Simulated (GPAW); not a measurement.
**GaAs: density, localisation and related maps**

```
As Ga
1.0
     5.65370    0.00000    0.00000
     0.00000    0.00000   -5.65370
     0.00000    5.65370    0.00000
As Ga
4 4
Direct
  0.75000 0.75000 0.25000
  0.25000 0.75000 0.75000
  0.25000 0.25000 0.25000
  0.75000 0.25000 0.75000
  0.50000 0.50000 0.00000
  0.00000 0.50000 0.50000
  0.00000 0.00000 0.00000
  0.50000 0.00000 0.50000
```

Space group F-43m.

All numbers below come from Kohn-Sham DFT of a periodic cell, vdW-DF-cx, GPAW PAW data sets (gpaw-data 1.2.1) in GPAW 26.7.0.

Core electrons are frozen (PAW), and the valence fields are smoothed inside the atomic spheres.

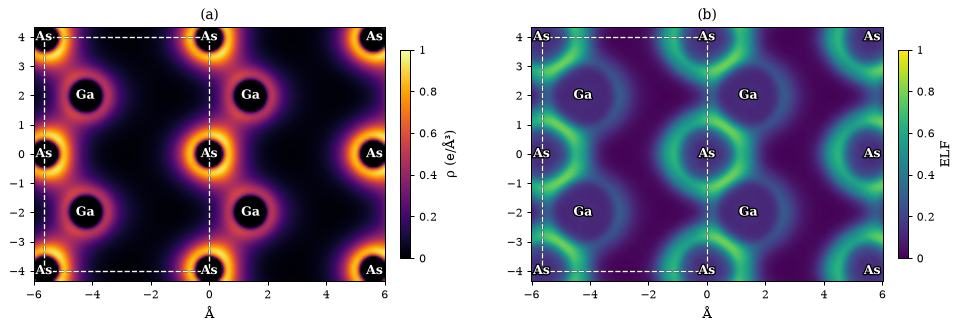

Figure 1. (a) valence charge density (pseudo); (b) ELF on the (011) plane of the conventional cell.

What does the map show?

- Atoms in the plane: As and Ga.
- Ga–As (2.45 Å): the density is about 0.49 e/Å³ at the midpoint; the ELF peaks at about 0.80 between the atoms: a covalent bond.
- Between the atoms the lowest density in this plane is 0.01 e/Å³.

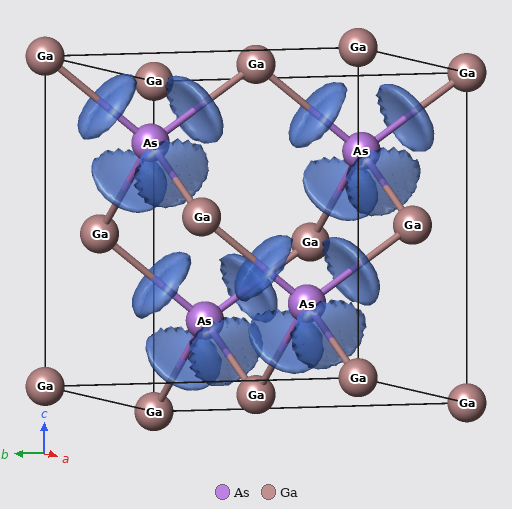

Figure 2. Isosurface of the ELF at 0.7 (blue), seen at an oblique angle. Core shells and regions of very low density are left out. Sticks mark near contacts.

Where are the electrons localised?

At this value the surface marks out 16 regions between bonded As–Ga atoms (shared pairs), counted in one cell of 8 atoms. Any copies at cell faces, edges or corners count once.

Metal or insulator at this level of theory?

It is gapped, with a Kohn–Sham gap of 0.57 eV on the k-point mesh (the band edges may lie off the mesh, which would make the gap smaller).

The GPAW run behind this (2 atoms in its input) took 9.1 s on one thread of Arm Neoverse V1. The host was shared, so the time is rough.
